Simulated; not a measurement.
# H on the F site in InF₃: how the atoms around it move

H on the F site in InF₃, a crystal with space group R3̄c: charge state −1, in a supercell of 64 atoms whose total spin moment was set to 1 μB. The atoms were relaxed with PBEsol.

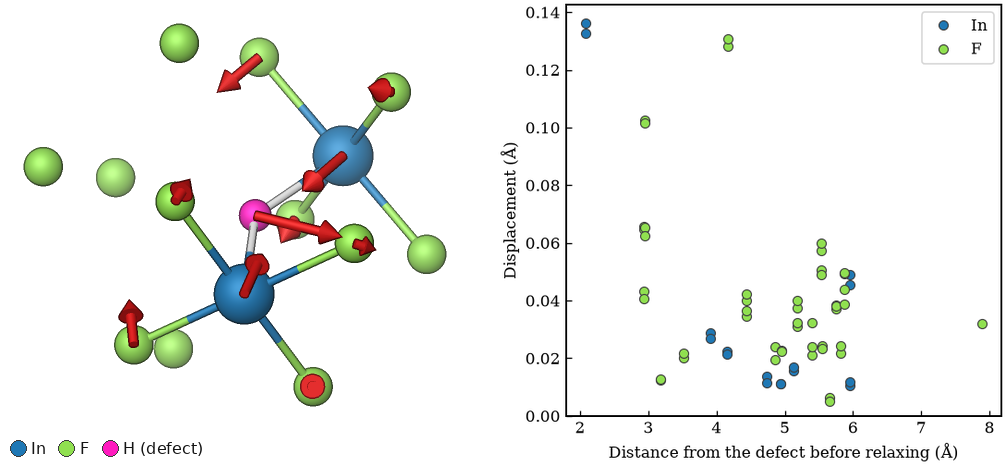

Left: the surroundings of the defect before relaxing, with arrows 9 times as long as the displacements. Right: how far each other atom moves.

The nearest neighbours of the H atom are two In. Their distance from it shrinks from 2.08 to 1.90 Å on average. H itself leaves the site's centre by 0.17 Å. The largest displacement of another atom is 0.14 Å; beyond 5.4 Å, half the shortest distance between a defect and its periodic image, no atom moves by more than 0.06 Å.

Run time: 2.9 min on 4 threads of Arm Neoverse V1, shared host (relaxation of atoms, PBEsol, spin-polarised, In16HF47, 64 atoms, charge -1, k-mesh 1×1×1, cutoff 420 eV).
